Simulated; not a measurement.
**C3H5B: a spread of methods and bases**

Aim: run C3H5B under a spread of inputs, and see what each costs and gives.

Method: the settings change from run to run; program: unnamed code, Gaussian basis.

1 further run of the same task is left out (it didn't finish).

## 1. The relaxed structure

An earlier PBE0-D4 in a triple-zeta def2 set relaxation fixed the geometry.

SMILES `B1C=CC1`, 9 atoms, charge 0, spin multiplicity 1.

Atoms are counted from 1 here; the program's logs count them from 0.

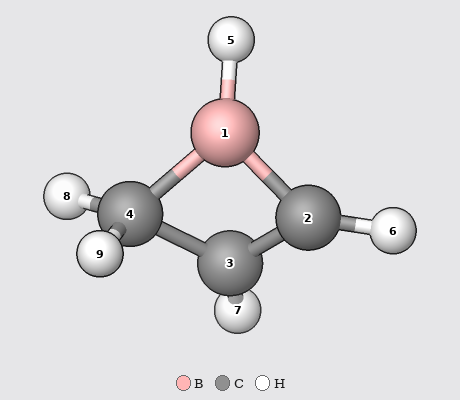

The structure; boron pink, carbon grey, hydrogen white; atoms are numbered from 1 in the order of the file.

## 2. rPW86-PBE/cc-pVTZ-DK

Options: D4 dispersion, the search for lower states set to full.

File in.yaml:

```yaml
crystal:
  periodic: [false, false, false]
  atoms:
    - {symbol: B, position_ang: [-0.713232, 0.548034, -0.445418]}
    - {symbol: C, position_ang: [0.538149, 1.116305, 0.155364]}
    - {symbol: C, position_ang: [0.799423, -0.218342, 0.215815]}
    - {symbol: C, position_ang: [-0.555949, -0.851322, 0.302055]}
    - {symbol: H, position_ang: [-1.283994, 0.824972, -1.456779]}
    - {symbol: H, position_ang: [1.223364, 1.948799, 0.098051]}
    - {symbol: H, position_ang: [1.739166, -0.735902, 0.015997]}
    - {symbol: H, position_ang: [-0.716731, -1.794482, -0.219834]}
    - {symbol: H, position_ang: [-0.941498, -0.884465, 1.317649]}
basis:
  gaussian: {orbitals: cc-pVTZ-DK}
hamiltonian: {xc: {name: rPW86-PBE}, dispersion: d4}
scf: {lower_state_search: full}
output: {forces: true}
```

Run with:

```sh
$ dft run in.yaml --threads 2 --pin off --events-out ev --progress --plain --max-ram 4352MiB
```

Output, cut to the lines that bear on the results:

```text
Functional definition: rPW86-PBE
  name "rPW86-PBE"
  cite "Murray, Lee & Langreth, J. Chem. Theory Comput. 5, 2754 (2009) doi:10.1021/ct900365q"
  cite "Perdew, Burke & Ernzerhof, Phys. Rev. Lett. 77, 3865 (1996) doi:10.1103/PhysRevLett.77.3865"
  parent pbe
[...]
1008 factors; their error is unknown
[...]
mean field -3879.09400479 eV, -142.5540753316 hartree, gradient 5.4e-6 eV, S^2 0.000000; 0 other end points of the search recorded, 0 dependent functions left out
[...]
reference -3879.09410619 eV, -142.5540790580 hartree; 14, 14 occupied and 176, 176 virtual orbitals, 1008 factors
Total energy: -3879.25716350 eV, -142.5600713036 hartree
Relativity: scalar
Atom 0 at    -0.713232     0.548034    -0.445418 Å, force    -0.212726     0.167569    -0.164583 eV/Å
Atom 1 at     0.538149     1.116305     0.155364 Å, force     0.031002     0.484310     0.003745 eV/Å
Atom 2 at     0.799423    -0.218342     0.215815 Å, force     0.302927    -0.284476     0.102005 eV/Å
Atom 3 at    -0.555949    -0.851322     0.302055 Å, force    -0.185778    -0.236644     0.045784 eV/Å
Atom 4 at    -1.283994     0.824972    -1.456779 Å, force     0.021652    -0.020029     0.018787 eV/Å
Atom 5 at     1.223364     1.948799     0.098051 Å, force     0.042109     0.069466    -0.000797 eV/Å
Atom 6 at     1.739166    -0.735902     0.015997 Å, force     0.081244    -0.059975    -0.050072 eV/Å
Atom 7 at    -0.716731    -1.794482    -0.219834 Å, force    -0.024950    -0.092640    -0.025462 eV/Å
Atom 8 at    -0.941498    -0.884465     1.317649 Å, force    -0.055481    -0.027583     0.070592 eV/Å
Dipole moment:     0.229048    -0.101761     0.056120 e Å
```

Wall time 6.5 s (2 threads of Arm Neoverse V1, shared host).

Largest force 0.485 eV/Å, dipole 1.23 D.

## 3. B2PLYP/cc-pVTZ-DK

Set apart from the defaults: high accuracy.

Edit in.yaml of step 2 so:

```diff
@@ -14,4 +14,4 @@
   gaussian: {orbitals: cc-pVTZ-DK}
-hamiltonian: {xc: {name: rPW86-PBE}, dispersion: d4}
-scf: {lower_state_search: full}
+hamiltonian: {xc: {name: B2PLYP}}
+accuracy: high
 output: {forces: true}
```

Launched as before.

Output, cut to the lines that bear on the results:

```text
Functional definition: B2PLYP
  name "B2PLYP"
  cite "Grimme, J. Chem. Phys. 124, 034108 (2006) doi:10.1063/1.2148954"
  cite "Becke, Phys. Rev. A 38, 3098 (1988) doi:10.1103/PhysRevA.38.3098"
  cite "Lee, Yang & Parr, Phys. Rev. B 37, 785 (1988) doi:10.1103/PhysRevB.37.785"
[...]
3335 factors; integrals over basis functions are off by at most 3.1e-9 eV
[...]
mean field -3860.78162639 eV, -141.8811078382 hartree, gradient 2.1e-8 eV, S^2 0.000000; 0 other end points of the search recorded, 0 dependent functions left out
4 core orbitals not correlated: weight in the atoms' cores, before any rotation towards them, 1.000 or more for the frozen orbitals, at most 0.000 for the correlated occupied ones
reference -3860.78165212 eV, -141.8811087837 hartree; 10, 10 occupied and 176, 176 virtual orbitals, 3335 factors
second order -19.44756757 eV of doubles, -0.00000000 eV of singles
[...]
Total energy: -3866.03249537 eV, -142.0740737138 hartree
Relativity: scalar
Atom 0 at    -0.713232     0.548034    -0.445418 Å, force    -0.337068     0.157812    -0.261004 eV/Å
Atom 1 at     0.538149     1.116305     0.155364 Å, force     0.107703     0.297932     0.001257 eV/Å
Atom 2 at     0.799423    -0.218342     0.215815 Å, force     0.479137    -0.253630     0.059968 eV/Å
Atom 3 at    -0.555949    -0.851322     0.302055 Å, force    -0.219835    -0.207430     0.092883 eV/Å
Atom 4 at    -1.283994     0.824972    -1.456779 Å, force     0.085191    -0.039206     0.139155 eV/Å
Atom 5 at     1.223364     1.948799     0.098051 Å, force    -0.077344    -0.106112     0.000353 eV/Å
Atom 6 at     1.739166    -0.735902     0.015997 Å, force    -0.110147     0.064634     0.031500 eV/Å
Atom 7 at    -0.716731    -1.794482    -0.219834 Å, force     0.022046     0.099116     0.052674 eV/Å
Atom 8 at    -0.941498    -0.884465     1.317649 Å, force     0.050317    -0.013117    -0.116785 eV/Å
Dipole moment:     0.232091    -0.093764     0.049492 e Å
```

It took 44 s on 2 threads of Arm Neoverse V1, shared host; peak memory 1 GiB.

Largest force 0.545 eV/Å, dipole 1.23 D.

## 4. B97/aug-cc-pVDZ

Set apart from the defaults: multiplicity 3.

Edit in.yaml of step 3 so:

```diff
@@ -13,5 +13,5 @@
 basis:
-  gaussian: {orbitals: cc-pVTZ-DK}
-hamiltonian: {xc: {name: B2PLYP}}
-accuracy: high
+  gaussian: {orbitals: aug-cc-pVDZ}
+magnetization: {spin_polarized: true, initial_magnetization: 2}
+hamiltonian: {xc: {name: B97}}
 output: {forces: true}
```

Same command.

Output, cut to the lines that bear on the results:

```text
Functional definition: B97
  name "B97"
  cite "Becke, J. Chem. Phys. 107, 8554 (1997) doi:10.1063/1.475007"
[...]
      + integral(e_c_pw_opposite_spin*poly(b97_u_opposite, cos0, cos1, cos2))
1205 factors; their error is unknown
[...]
mean field -3861.64986799 eV, -141.9130151285 hartree, gradient 1.7e-5 eV, S^2 2.008389; 2 other end points of the search recorded, 0 dependent functions left out
[...]
reference -3861.64996096 eV, -141.9130185449 hartree; 15, 13 occupied and 122, 124 virtual orbitals, 1205 factors
Total energy: -3861.64996096 eV, -141.9130185449 hartree
Atom 0 at    -0.713232     0.548034    -0.445418 Å, force    -1.973560    -0.435474    -1.780549 eV/Å
Atom 1 at     0.538149     1.116305     0.155364 Å, force     0.074776     7.137850     0.665812 eV/Å
Atom 2 at     0.799423    -0.218342     0.215815 Å, force     2.590748    -7.563578     1.347329 eV/Å
Atom 3 at    -0.555949    -0.851322     0.302055 Å, force     0.444734     0.852702    -0.449682 eV/Å
Atom 4 at    -1.283994     0.824972    -1.456779 Å, force    -0.295398     0.007256    -0.133245 eV/Å
Atom 5 at     1.223364     1.948799     0.098051 Å, force    -0.122034     0.424522     0.262044 eV/Å
Atom 6 at     1.739166    -0.735902     0.015997 Å, force    -0.055654    -0.090735    -0.825456 eV/Å
Atom 7 at    -0.716731    -1.794482    -0.219834 Å, force    -0.020456    -0.329090     0.033578 eV/Å
Atom 8 at    -0.941498    -0.884465     1.317649 Å, force    -0.643156    -0.003452     0.880168 eV/Å
Dipole moment:     0.064777    -0.088491     0.006247 e Å
```

It took 14 s on 2 threads of Arm Neoverse V1, shared host; peak memory 0.43 GiB.

Largest force 8.108 eV/Å, dipole 0.53 D, ⟨S²⟩ 2.008.

## 5. rPW86-PBE/cc-pVDZ

This run has charge -1, multiplicity 2, coordinates scaled by 0.92, a grid of angular degree 47, a point charge of 0.50 e beside it.

File in.yaml:

```yaml
crystal:
  periodic: [false, false, false]
  atoms:
    - {symbol: B, position_ang: [-0.656173, 0.504192, -0.409784]}
    - {symbol: C, position_ang: [0.495097, 1.027000, 0.142935]}
    - {symbol: C, position_ang: [0.735469, -0.200874, 0.198549]}
    - {symbol: C, position_ang: [-0.511473, -0.783216, 0.277891]}
    - {symbol: H, position_ang: [-1.181274, 0.758975, -1.340236]}
    - {symbol: H, position_ang: [1.125495, 1.792895, 0.090207]}
    - {symbol: H, position_ang: [1.600033, -0.677029, 0.014718]}
    - {symbol: H, position_ang: [-0.659392, -1.650923, -0.202247]}
    - {symbol: H, position_ang: [-0.866178, -0.813708, 1.212237]}
basis:
  gaussian: {orbitals: cc-pVDZ, final_grid: {core_spheres: 20, valence_spheres: 16, degree: 47}, point_charges: [{charge: 0.50, position_ang: [5.485, 0.891, -0.281]}]}
total_charge: -1
magnetization: {spin_polarized: true, initial_magnetization: 1}
hamiltonian: {xc: {name: rPW86-PBE}}
output: {forces: true}
```

The command is unchanged.

Output, cut to the lines that bear on the results:

```text
Functional definition: rPW86-PBE
  name "rPW86-PBE"
  cite "Murray, Lee & Langreth, J. Chem. Theory Comput. 5, 2754 (2009) doi:10.1021/ct900365q"
  cite "Perdew, Burke & Ernzerhof, Phys. Rev. Lett. 77, 3865 (1996) doi:10.1103/PhysRevLett.77.3865"
  parent pbe
[...]
984 factors; their error is unknown
[...]
mean field -3872.48783407 eV, -142.3113030356 hartree, gradient 9.7e-6 eV, S^2 0.752236; 5 other end points of the search recorded, 0 dependent functions left out
[...]
reference -3872.48792560 eV, -142.3113063990 hartree; 15, 14 occupied and 66, 67 virtual orbitals, 984 factors
Total energy: -3872.48792560 eV, -142.3113063990 hartree
Atom 0 at    -0.656173     0.504192    -0.409784 Å, force    -3.400973     1.984844    -1.033773 eV/Å
Atom 1 at     0.495097     1.027000     0.142935 Å, force    -1.448122    11.143042     1.220634 eV/Å
Atom 2 at     0.735469    -0.200874     0.198549 Å, force     5.168891    -8.801617     2.075367 eV/Å
Atom 3 at    -0.511473    -0.783216     0.277891 Å, force    -1.843909    -2.253795    -0.639957 eV/Å
Atom 4 at    -1.181274     0.758975    -1.340236 Å, force    -2.105448     0.868560    -3.106981 eV/Å
Atom 5 at     1.125495     1.792895     0.090207 Å, force     2.931555     3.854187    -0.406096 eV/Å
Atom 6 at     1.600033    -0.677029     0.014718 Å, force     4.042302    -2.348754    -0.748393 eV/Å
Atom 7 at    -0.659392    -1.650923    -0.202247 Å, force    -0.982605    -4.093760    -2.238064 eV/Å
Atom 8 at    -0.866178    -0.813708     1.212237 Å, force    -2.129330    -0.324424     4.857450 eV/Å
Dipole moment:     0.081035    -0.275270    -0.012521 e Å
```

Run time: 11 s. Hardware: 2 threads of Arm Neoverse V1, shared host.

Largest force 11.303 eV/Å, ⟨S²⟩ 0.752.

## 6. PBE-QIDH/def2-TZVPD

This run has coordinates scaled by 1.05, density fitting with def2-universal-jkfit, finite nuclei.

File in.yaml:

```yaml
crystal:
  periodic: [false, false, false]
  atoms:
    - {symbol: B, position_ang: [-0.748894, 0.575436, -0.467689]}
    - {symbol: C, position_ang: [0.565057, 1.172120, 0.163132]}
    - {symbol: C, position_ang: [0.839394, -0.229259, 0.226605]}
    - {symbol: C, position_ang: [-0.583747, -0.893888, 0.317158]}
    - {symbol: H, position_ang: [-1.348193, 0.866221, -1.529618]}
    - {symbol: H, position_ang: [1.284532, 2.046239, 0.102954]}
    - {symbol: H, position_ang: [1.826125, -0.772697, 0.016797]}
    - {symbol: H, position_ang: [-0.752567, -1.884206, -0.230826]}
    - {symbol: H, position_ang: [-0.988573, -0.928688, 1.383532]}
basis:
  gaussian: {orbitals: def2-TZVPD, fitting: {mean_field: def2-universal-jkfit}, nuclear_model: gaussian}
hamiltonian: {xc: {name: PBE-QIDH}}
output: {forces: true}
```

The command is unchanged.

Output, cut to the lines that bear on the results:

```text
Functional definition: PBE-QIDH
  name "PBE-QIDH"
  cite "Brémond, Sancho-García, Pérez-Jiménez & Adamo, J. Chem. Phys. 141, 031101 (2014) doi:10.1063/1.4890314"
  cite "Perdew, Burke & Ernzerhof, Phys. Rev. Lett. 77, 3865 (1996) doi:10.1103/PhysRevLett.77.3865"
[...]
390 factors; integrals over basis functions are off by at most 4.7e-1 eV
[...]
mean field -3856.11882509 eV, -141.7097530507 hartree, gradient 4.0e-6 eV, S^2 0.000000; 0 other end points of the search recorded, 0 dependent functions left out
4 core orbitals not correlated: weight in the atoms' cores, before any rotation towards them, 1.000 or more for the frozen orbitals, at most 0.000 for the correlated occupied ones
reference -3856.11883827 eV, -141.7097535352 hartree; 10, 10 occupied and 179, 179 virtual orbitals, 390 factors
second order -17.98612080 eV of doubles, -0.00000000 eV of singles
[...]
Total energy: -3862.11421187 eV, -141.9300794511 hartree
Atom 0 at    -0.748894     0.575436    -0.467689 Å, force     1.025973    -0.356607     0.292745 eV/Å
Atom 1 at     0.565057     1.172120     0.163132 Å, force    -0.092429    -2.468578    -0.717575 eV/Å
Atom 2 at     0.839394    -0.229259     0.226605 Å, force    -0.602888     1.236616    -0.316818 eV/Å
Atom 3 at    -0.583747    -0.893888     0.317158 Å, force     0.595762     0.818637    -0.058285 eV/Å
Atom 4 at    -1.348193     0.866221    -1.529618 Å, force     0.653496    -0.293287     1.197959 eV/Å
Atom 5 at     1.284532     2.046239     0.102954 Å, force    -1.111001    -1.463999     0.073135 eV/Å
Atom 6 at     1.826125    -0.772697     0.016797 Å, force    -1.527610     0.863079     0.374182 eV/Å
Atom 7 at    -0.752567    -1.884206    -0.230826 Å, force     0.342212     1.578253     0.800121 eV/Å
Atom 8 at    -0.988573    -0.928688     1.383532 Å, force     0.716485     0.085885    -1.645465 eV/Å
Dipole moment:     0.219874    -0.088936     0.030604 e Å
```

Run time: 9 s. Hardware: 2 threads of Arm Neoverse V1, shared host; peak memory 0.34 GiB.

Largest force 2.572 eV/Å, dipole 1.15 D.

(Continued in part 2 of 2.)
